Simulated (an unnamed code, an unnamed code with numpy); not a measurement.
# AgBr: photoexcited carriers and the lattice, part 2 of 2

What does a dense electron–hole plasma do to the lattice of AgBr? The cell was relaxed beforehand at this level; its volume lies 2.3 % over that of the starting entry.

unnamed code; DFT PBEsol+D3(BJ), scalar-relativistic, plane waves, PAW.

So far. Step 3 (Ground state, excited electrons 0 e/cell): At this level the gap is 0.52 eV on the k-mesh of the self-consistent run, which can miss the band edges.

The database entry behind the starting cell lists a pressure of 9.0 GPa, so it need not match the best structure at ambient conditions.

### 4. Phonons, excited electrons 0 e/cell

Small displacements give forces, and their differences give the force constants; the supercell sets the range that they can have.

Contents of input.yaml:

```yaml
crystal:
  lattice:
    - [3.9483499046, 0.0, -0.0855960683]
    - [0.0, 3.9214056646, 0.0]
    - [-0.8239960444, 0.0, 5.4611432965]
  atoms:
    - { symbol: Ag, position: [0.1486847904, 0.25, 0.1912493588] }
    - { symbol: Ag, position: [0.8513152096, 0.75, 0.8087506412] }
    - { symbol: Br, position: [0.31531381, 0.25, 0.7231484553] }
    - { symbol: Br, position: [0.68468619, 0.75, 0.2768515447] }
kpoints:
  mp_grid: { grid: [10, 10, 6] }
hamiltonian:
  xc: pbesol
  dispersion: d3bj
scf:
  occupations: { method: fermi_dirac, width: 0.1 }
  n_extra_bands: 10
output:
  eigenvalues: true
phonons:
  method: fd
  supercell: [1, 1, 1]
```

Launch:

```
$ dft run input.yaml --threads 4 --pin off --max-ram 8192MiB --backend cpu --events-out ev --progress --plain --runs-dir out
```

Numbers of over 12 decimals in the logs are rounded to 6 here.

Output:

```text
[...]
Crystal: 4 atoms, lattice volume = 84.279 Å³
Basis set: ecut = 420 eV, 1665 PW (Γ), exchange–correlation on 54×54×80 points (8 copies of the dense FFT grid, shifted against one another)
Bands: 36, of which v1, the nominal top of the filled ones, is band 26 counted from 1 (25 counted from 0)
Symmetry: 4 space group operations
k-points: 192 of 600
[...]
SCF iter   1: F=—  HF=-20519.871137 eV  |F-HF|=—  |Δ(HF+E_count)|=         —  Δρ=6.43e-3  dr2=3.44e-2  ethr=1.77e-3  ⟨swp⟩=6.7  Hψ=30139  notcnv=0  defer=199
[...]
SCF iter   9: F=-20519.861789 eV  HF=-20519.861789 eV  |F-HF|=3.64e-12  |Δ(HF+E_count)|=  2.91e-11  Δρ=4.66e-8  dr2=2.38e-12  ethr=1.00e-12  ⟨swp⟩=10.6  Hψ=30079  notcnv=0
SCF 1 converged in 9 iterations: F = -20519.861789 eV  dr2 = 2.38e-12
[...]
Symmetry: 2 space group operations
k-points: 192 of 600 (time reversal used)
[...]
SCF iter   7: F=-20519.861784 eV  HF=-20519.861784 eV  |F-HF|=3.64e-12  |Δ(HF+E_count)|=  3.64e-12  Δρ=6.74e-8  dr2=3.29e-12  ethr=1.00e-12  ⟨swp⟩=6.6  Hψ=29358  notcnv=0
SCF 2 converged in 7 iterations: F = -20519.861784 eV  dr2 = 3.29e-12
[...]
SCF iter   4: F=-20519.861782 eV  HF=-20519.861782 eV  |F-HF|=0.00e0  |Δ(HF+E_count)|=  7.28e-12  Δρ=1.37e-7  dr2=2.78e-12  ethr=1.00e-12  ⟨swp⟩=5.9  Hψ=27090  notcnv=0
SCF 3 converged in 4 iterations: F = -20519.861782 eV  dr2 = 2.78e-12
[...]
Symmetry: 1 space group operations
k-points: 304 of 600 (time reversal used)
[...]
SCF iter   8: F=-20519.861784 eV  HF=-20519.861784 eV  |F-HF|=3.64e-12  |Δ(HF+E_count)|=    0.00e0  Δρ=2.53e-8  dr2=4.56e-13  ethr=1.00e-12  ⟨swp⟩=5.8  Hψ=41499  notcnv=0
SCF 4 converged in 8 iterations: F = -20519.861784 eV  dr2 = 4.56e-13
[...]
SCF iter   4: F=-20519.861782 eV  HF=-20519.861782 eV  |F-HF|=0.00e0  |Δ(HF+E_count)|=    0.00e0  Δρ=2.28e-8  dr2=4.15e-13  ethr=1.00e-12  ⟨swp⟩=6.0  Hψ=46121  notcnv=0
SCF 5 converged in 4 iterations: F = -20519.861782 eV  dr2 = 4.15e-13
[...]
SCF iter   7: F=-20519.861780 eV  HF=-20519.861780 eV  |F-HF|=0.00e0  |Δ(HF+E_count)|=  7.28e-12  Δρ=3.46e-8  dr2=1.41e-12  ethr=1.00e-12  ⟨swp⟩=5.0  Hψ=30466  notcnv=0
SCF 6 converged in 7 iterations: F = -20519.861780 eV  dr2 = 1.41e-12
[...]
SCF iter   4: F=-20519.861781 eV  HF=-20519.861781 eV  |F-HF|=3.64e-12  |Δ(HF+E_count)|=    0.00e0  Δρ=2.35e-8  dr2=4.80e-13  ethr=1.00e-12  ⟨swp⟩=6.0  Hψ=27628  notcnv=0
SCF 7 converged in 4 iterations: F = -20519.861781 eV  dr2 = 4.80e-13
[...]
SCF iter   7: F=-20519.861778 eV  HF=-20519.861778 eV  |F-HF|=0.00e0  |Δ(HF+E_count)|=  3.64e-12  Δρ=6.27e-8  dr2=3.23e-12  ethr=1.00e-12  ⟨swp⟩=5.9  Hψ=49305  notcnv=0
SCF 8 converged in 7 iterations: F = -20519.861778 eV  dr2 = 3.23e-12
[...]
SCF iter   4: F=-20519.861781 eV  HF=-20519.861781 eV  |F-HF|=3.64e-12  |Δ(HF+E_count)|=    0.00e0  Δρ=2.02e-8  dr2=3.38e-13  ethr=1.00e-12  ⟨swp⟩=6.0  Hψ=43773  notcnv=0
SCF 9 converged in 4 iterations: F = -20519.861781 eV  dr2 = 3.38e-13
SCF converged after 9 iterations
Free energy (F): -20519.861789 eV
[...]
Internal energy: -20519.860444 eV  (E = F + TS)
E sigma→0 (E₀):  -20519.861117 eV
Entropy (-TS):   -0.001345 eV (-0.336 meV/atom)
Fermi energy:    10.250987 eV
[...]
--- Forces (eV/Å), atoms counted from 1 ---
  atom   1  Ag     0.00023131     0.00000000     0.00046478
  atom   2  Ag    -0.00023131    -0.00000000    -0.00046478
  atom   3  Br    -0.00031033    -0.00000000    -0.00091963
  atom   4  Br     0.00031033     0.00000000     0.00091963
  max |Σ_I F_I| component: 1.08e-19 eV/Å
--- Band table (eV; the first three rows and the last of 192) ---
  k-point 0: bands = [... 22 lower, 7.9248, 7.9342, 8.4258, 8.4798, 10.2934, 12.0929, 16.6267, 18.0062, ... 6 higher]
  k-point 1: bands = [... 22 lower, 7.7829, 7.9617, 8.4841, 8.4928, 10.8909, 12.3182, 16.6656, 17.7501, ... 6 higher]
  k-point 2: bands = [... 22 lower, 7.6133, 7.9410, 8.4824, 8.4988, 12.1576, 12.8642, 16.5830, 16.8302, ... 6 higher]
  k-point 191: bands = [... 22 lower, 7.6032, 7.6032, 8.4251, 8.4251, 13.2269, 13.2269, 16.7171, 16.7171, ... 6 higher]
--- Phonons: 8 displaced members + reference (amplitude 0.0025 Å, Σ member SCF iterations 45) ---
  symmetry images taken by strict's conditions (phonons.symmetry_images: auto; settled by no image being taken that strict refuses)
  ASR residual: 1.569e-4 → 0.000e0 eV/Å²; symmetrization residual: 1.061e-4 eV/Å²
  pairwise dispersion correction: d3bj (s6 = 1.0, s8 = 2.9491, a1 = 0.4466, a2_bohr = 6.1742), with the weights of each atom's references fixed at the reference crystal's, and the forces and stress that the weights' published response gives there kept as a pressure on the atom's counted neighbours (hamiltonian.dispersion)
  largest component of a force at the reference: 9.2e-4 eV/Å
  ASR residual per site (eV/Å²): 1.57e-4 1.57e-4 7.52e-5 7.52e-5
  Γ frequencies (cm⁻¹): 0.00 0.00 0.00 48.69 52.13 66.44 66.79 87.92 120.42 123.32 130.44 155.26
  density of states and harmonic sums: on the 16×16×12 q-mesh, interpolated from the force constants of a 1×1×1 supercell (no non-analytic term)
  largest difference from the sums on the solved wave vectors: F 6.12e-1 eV, S 8.22e-4 and C_V 2.09e-4 eV/K
  zero-point energy: 0.058512 eV/cell   skipped modes (ω ≤ 0): 545, of them read as no rigid motion or as one in doubt: 542 (5.680e-1 modes/cell left out, lowest -45.92 cm⁻¹)   left out of the sums: 4.74e-2 of the cell's modes: C_V's classical limit lies that fraction below 3 k_B per atom; for a crystal, a wire or a layer, F and S can be off by more, and a phonons.interpolated_qmesh denser along its periods is the remedy for the sampling
```

Run time: 98 s. Hardware: 4 threads of Arm Neoverse V2, shared host; peak memory 1 GiB.

This step gave:

| Quantity | Value |
| --- | --- |
| point group | 2/m |

### 5. Self-consistent run, excited carriers

Edit input.yaml of step 4 so:

```diff
@@ -16,8 +16,8 @@
 scf:
-  occupations: { method: fermi_dirac, width: 0.1 }
+  occupations: { method: fermi_dirac, width: 0.1, conduction_electrons: 0.08 }
   n_extra_bands: 10
 output:
+  forces: true
+  stress: true
   eigenvalues: true
-phonons:
-  method: fd
-  supercell: [1, 1, 1]
+  populations: true
```

Output:

```text
[...]
Crystal: 4 atoms, lattice volume = 84.279 Å³
Basis set: ecut = 420 eV, 1665 PW (Γ), exchange–correlation on 54×54×80 points (8 copies of the dense FFT grid, shifted against one another)
Bands: 37, of which v1, the nominal top of the filled ones, is band 26 counted from 1 (25 counted from 0)
Symmetry: 4 space group operations
[...]
k-points: 192 of 600
[...]
k-point 2: bands = [... 22 lower, 7.5971, 7.9267, 8.4654, 8.4807, 12.1486, 12.8562, 16.5747, 16.8217, ... 7 higher]
  k-point 191: bands = [... 22 lower, 7.5833, 7.5833, 8.4070, 8.4070, 13.2172, 13.2172, 16.7110, 16.7110, ... 7 higher]
--- Löwdin populations: 4 sites ---
  site symbol       q [e]
     0     Ag     18.5130
     1     Ag     18.5130
     2     Br      7.3676
     3     Br      7.3676
  spilling = 0.004590 (of n_electrons = 52.000000)
[key lines of the parts left out:]
SCF converged after 9 iterations
Free energy (F): -20519.769534 eV
Fermi energy:    10.649049 (holes 9.815506, electrons 11.482591) eV
P = ⅓ Tr σ = 0.2048 GPa (2.048 kbar)
```

Run time: 8.4 s. Hardware: 4 threads; peak memory 0.65 GiB; 33 s of CPU time.

### 6. Phonons, excited electrons 0.08 e/cell

Edit input.yaml of step 5 so:

```diff
@@ -19,5 +19,5 @@
 output:
-  forces: true
-  stress: true
   eigenvalues: true
-  populations: true
+phonons:
+  method: fd
+  supercell: [1, 1, 1]
```

Output:

```text
[...]
Crystal: 4 atoms, lattice volume = 84.279 Å³
Basis set: ecut = 420 eV, 1665 PW (Γ), exchange–correlation on 54×54×80 points (8 copies of the dense FFT grid, shifted against one another)
Bands: 37, of which v1, the nominal top of the filled ones, is band 26 counted from 1 (25 counted from 0)
Symmetry: 4 space group operations
k-points: 192 of 600
[...]
k-point 2: bands = [... 22 lower, 7.5971, 7.9267, 8.4654, 8.4807, 12.1486, 12.8562, 16.5747, 16.8216, ... 7 higher]
  k-point 191: bands = [... 22 lower, 7.5833, 7.5833, 8.4071, 8.4071, 13.2172, 13.2172, 16.7110, 16.7110, ... 7 higher]
[...]
ASR residual: 1.184e-4 → 0.000e0 eV/Å²; symmetrization residual: 8.719e-5 eV/Å²
[...]
largest component of a force at the reference: 3.7e-2 eV/Å
  ASR residual per site (eV/Å²): 1.18e-4 1.18e-4 4.41e-5 4.41e-5
[...]
[key lines of the parts left out:]
SCF converged after 12 iterations
Free energy (F): -20519.769534 eV
Fermi energy:    10.649038 (holes 9.815503, electrons 11.482573) eV
```

It took 1.7 min on 4 threads; peak memory 1 GiB.

### 7. Self-consistent run, excited carriers

Edit input.yaml of step 6 so:

```diff
@@ -16,8 +16,8 @@
 scf:
-  occupations: { method: fermi_dirac, width: 0.1, conduction_electrons: 0.08 }
+  occupations: { method: fermi_dirac, width: 0.1, conduction_electrons: 0.24 }
   n_extra_bands: 10
 output:
+  forces: true
+  stress: true
   eigenvalues: true
-phonons:
-  method: fd
-  supercell: [1, 1, 1]
+  populations: true
```

Output:

```text
[...]
Crystal: 4 atoms, lattice volume = 84.279 Å³
Basis set: ecut = 420 eV, 1665 PW (Γ), exchange–correlation on 54×54×80 points (8 copies of the dense FFT grid, shifted against one another)
Bands: 37, of which v1, the nominal top of the filled ones, is band 26 counted from 1 (25 counted from 0)
Symmetry: 4 space group operations
[...]
k-points: 192 of 600
[...]
k-point 2: bands = [... 22 lower, 7.5671, 7.8962, 8.4324, 8.4466, 12.1288, 12.8425, 16.5602, 16.8092, ... 7 higher]
  k-point 191: bands = [... 22 lower, 7.5516, 7.5516, 8.3740, 8.3740, 13.1991, 13.1991, 16.7015, 16.7015, ... 7 higher]
--- Löwdin populations: 4 sites ---
  site symbol       q [e]
     0     Ag     18.5369
     1     Ag     18.5369
     2     Br      7.3427
     3     Br      7.3427
  spilling = 0.004631 (of n_electrons = 52.000000)
[key lines of the parts left out:]
SCF converged after 9 iterations
Free energy (F): -20519.433239 eV
Fermi energy:    10.831981 (holes 9.640411, electrons 12.023551) eV
P = ⅓ Tr σ = 0.4335 GPa (4.335 kbar)
```

Elapsed: 8.6 s, on 4 threads; peak memory 0.65 GiB.

The largest force, 0.11 eV/Å, shows that the atoms would still move at this level, mesh and basis.

### 8. Phonons, excited electrons 0.24 e/cell

Edit input.yaml of step 7 so:

```diff
@@ -19,5 +19,5 @@
 output:
-  forces: true
-  stress: true
   eigenvalues: true
-  populations: true
+phonons:
+  method: fd
+  supercell: [1, 1, 1]
```

Output:

```text
[...]
Crystal: 4 atoms, lattice volume = 84.279 Å³
Basis set: ecut = 420 eV, 1665 PW (Γ), exchange–correlation on 54×54×80 points (8 copies of the dense FFT grid, shifted against one another)
Bands: 37, of which v1, the nominal top of the filled ones, is band 26 counted from 1 (25 counted from 0)
Symmetry: 4 space group operations
k-points: 192 of 600
[...]
k-point 2: bands = [... 22 lower, 7.5671, 7.8962, 8.4324, 8.4466, 12.1288, 12.8425, 16.5602, 16.8092, ... 7 higher]
  k-point 191: bands = [... 22 lower, 7.5517, 7.5517, 8.3741, 8.3741, 13.1991, 13.1991, 16.7015, 16.7015, ... 7 higher]
[...]
ASR residual: 1.239e-4 → 0.000e0 eV/Å²; symmetrization residual: 7.347e-5 eV/Å²
[...]
largest component of a force at the reference: 1.0e-1 eV/Å
  ASR residual per site (eV/Å²): 1.24e-4 1.24e-4 9.21e-5 9.21e-5
[...]
[key lines of the parts left out:]
SCF converged after 12 iterations
Free energy (F): -20519.433239 eV
Fermi energy:    10.831970 (holes 9.640404, electrons 12.023536) eV
```

The job ended after 1.7 min (4 threads; peak memory 1 GiB).

### 9. Self-consistent run, excited carriers

Edit input.yaml of step 8 so:

```diff
@@ -16,8 +16,8 @@
 scf:
-  occupations: { method: fermi_dirac, width: 0.1, conduction_electrons: 0.24 }
+  occupations: { method: fermi_dirac, width: 0.1, conduction_electrons: 0.6 }
   n_extra_bands: 10
 output:
+  forces: true
+  stress: true
   eigenvalues: true
-phonons:
-  method: fd
-  supercell: [1, 1, 1]
+  populations: true
```

Output:

```text
[...]
Crystal: 4 atoms, lattice volume = 84.279 Å³
Basis set: ecut = 420 eV, 1665 PW (Γ), exchange–correlation on 54×54×80 points (8 copies of the dense FFT grid, shifted against one another)
Bands: 37, of which v1, the nominal top of the filled ones, is band 26 counted from 1 (25 counted from 0)
Symmetry: 4 space group operations
[...]
k-points: 192 of 600
[...]
k-point 2: bands = [... 22 lower, 7.4994, 7.8277, 8.3577, 8.3682, 12.0865, 12.8108, 16.5293, 16.7810, ... 7 higher]
  k-point 191: bands = [... 22 lower, 7.4807, 7.4807, 8.2995, 8.2995, 13.1603, 13.1603, 16.6831, 16.6831, ... 7 higher]
--- Löwdin populations: 4 sites ---
  site symbol       q [e]
     0     Ag     18.5850
     1     Ag     18.5850
     2     Br      7.2848
     3     Br      7.2848
  spilling = 0.005008 (of n_electrons = 52.000000)
[key lines of the parts left out:]
SCF converged after 9 iterations
Free energy (F): -20518.448348 eV
Fermi energy:    10.912978 (holes 9.399474, electrons 12.426483) eV
P = ⅓ Tr σ = 1.0064 GPa (10.064 kbar)
```

Wall time 8.3 s (4 threads); peak memory 0.65 GiB; 32 s of CPU time.

### 10. Phonons, excited electrons 0.6 e/cell

Edit input.yaml of step 9 so:

```diff
@@ -19,5 +19,5 @@
 output:
-  forces: true
-  stress: true
   eigenvalues: true
-  populations: true
+phonons:
+  method: fd
+  supercell: [1, 1, 1]
```

Output:

```text
[...]
Crystal: 4 atoms, lattice volume = 84.279 Å³
Basis set: ecut = 420 eV, 1665 PW (Γ), exchange–correlation on 54×54×80 points (8 copies of the dense FFT grid, shifted against one another)
Bands: 37, of which v1, the nominal top of the filled ones, is band 26 counted from 1 (25 counted from 0)
Symmetry: 4 space group operations
k-points: 192 of 600
[...]
k-point 2: bands = [... 22 lower, 7.4994, 7.8277, 8.3577, 8.3682, 12.0865, 12.8108, 16.5293, 16.7810, ... 7 higher]
  k-point 191: bands = [... 22 lower, 7.4808, 7.4808, 8.2995, 8.2995, 13.1603, 13.1603, 16.6831, 16.6831, ... 7 higher]
[...]
ASR residual: 6.099e-5 → 0.000e0 eV/Å²; symmetrization residual: 7.757e-5 eV/Å²
[...]
largest component of a force at the reference: 2.4e-1 eV/Å
  ASR residual per site (eV/Å²): 6.10e-5 6.10e-5 5.69e-5 5.69e-5
[...]
[key lines of the parts left out:]
SCF converged after 12 iterations
Free energy (F): -20518.448348 eV
Fermi energy:    10.912964 (holes 9.399462, electrons 12.426466) eV
```

Run time: 1.7 min. Hardware: 4 threads; peak memory 1 GiB.

### 11. The series

This step: DFT PBEsol+D3(BJ), scalar-relativistic, plane waves, PAW (unnamed code with numpy post-processing).

At the cell of the ground state; adiabatic phonons, no LO-TO term. Series, by row:

```
x electrons a cell held in the conduction bands (e/cell)  carriers (cm^-3)  pressure change (GPa)  gap between the band sets (eV)  Fermi level - valence top (eV)  largest force component (eV/Å)  highest Γ mode (cm⁻¹)  lowest optical Γ mode (cm⁻¹)  lowest mode off Γ (cm⁻¹)
                                                       0                 0                  0.003                           0.518                               -                         9.00e-4                  155.3                          48.7                         -
                                                    0.08           9.49e20                  0.208                          0.5319                               -                          0.0372                  153.6                          46.7                         -
                                                    0.24           2.85e21                  0.437                          0.5605                               -                          0.1039                  149.8                          41.6                         -
                                                     0.6           7.12e21                   1.01                          0.6272                               -                          0.2357                  139.6                          30.2                         -
```

Table of frequency by x electrons a cell held in the conduction bands:

```
x electrons a cell held in the conduction bands (e/cell)  highest Γ mode (cm⁻¹)  lowest optical Γ mode (cm⁻¹)
                                                   0.000                    155                          48.7
                                                   0.080                    154                          46.7
                                                   0.240                    150                          41.6
                                                   0.600                    140                          30.2
```

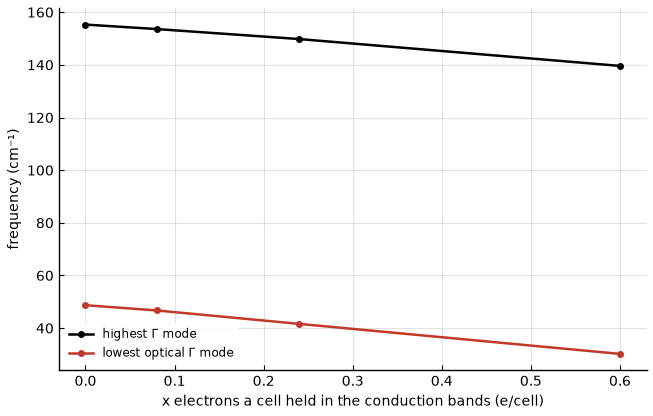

Frequency, plotted against x electrons a cell held in the conduction bands.

### 12. What came out

```
x electrons a cell held in the conduction bands (e/cell), first and last : 0 and 0.6
carriers (cm^-3), first and last                                         : 0 and 7.12e21
pressure change (GPa), first and last                                    : 0.003 and 1.01
gap between the band sets (eV), first and last                           : 0.518 and 0.6272
largest force component (eV/Å), first and last                           : 9.00e-4 and 0.2357
highest Γ mode (cm⁻¹), first and last                                    : 155.3 and 139.6
lowest optical Γ mode (cm⁻¹), first and last                             : 48.7 and 30.2
```

In words: With 0.6 excited electrons a cell the highest zone-centre frequency falls by 10.1 %. The highest zone-centre frequency goes from 155 to 140 cm⁻¹ at the last point. At the last point the carriers raise the mean pressure on the clamped cell by 1.0 GPa. Frequencies are ranked by size, not followed by pattern, so where modes cross a single mode can soften far more than these figures show. In the members of the series only the zone centre was solved for the phonons. The ions stay at their ground-state places. The gap column is the Kohn–Sham value and leaves out the change in screened exchange among the carriers. Electrons and holes keep separate Fermi levels, as after a light pulse and before recombination. Spin–orbit coupling is left out, which can shift and split bands of the heavier elements. In the phonons the dispersion term enters with its coefficients frozen at the resting geometry.

[Launcher and loader lines and one remark on files are left out of these logs.]

[Logs are printed without paths, hosts, clocks, repeated set-up lines and the standing remarks that a program may print on its own settings, such as how far it seeks lower states.]

[Hosts, paths, dates, database ids (printed as entryN), source tags and the programs' standing remarks are cut or masked in the printed files.]
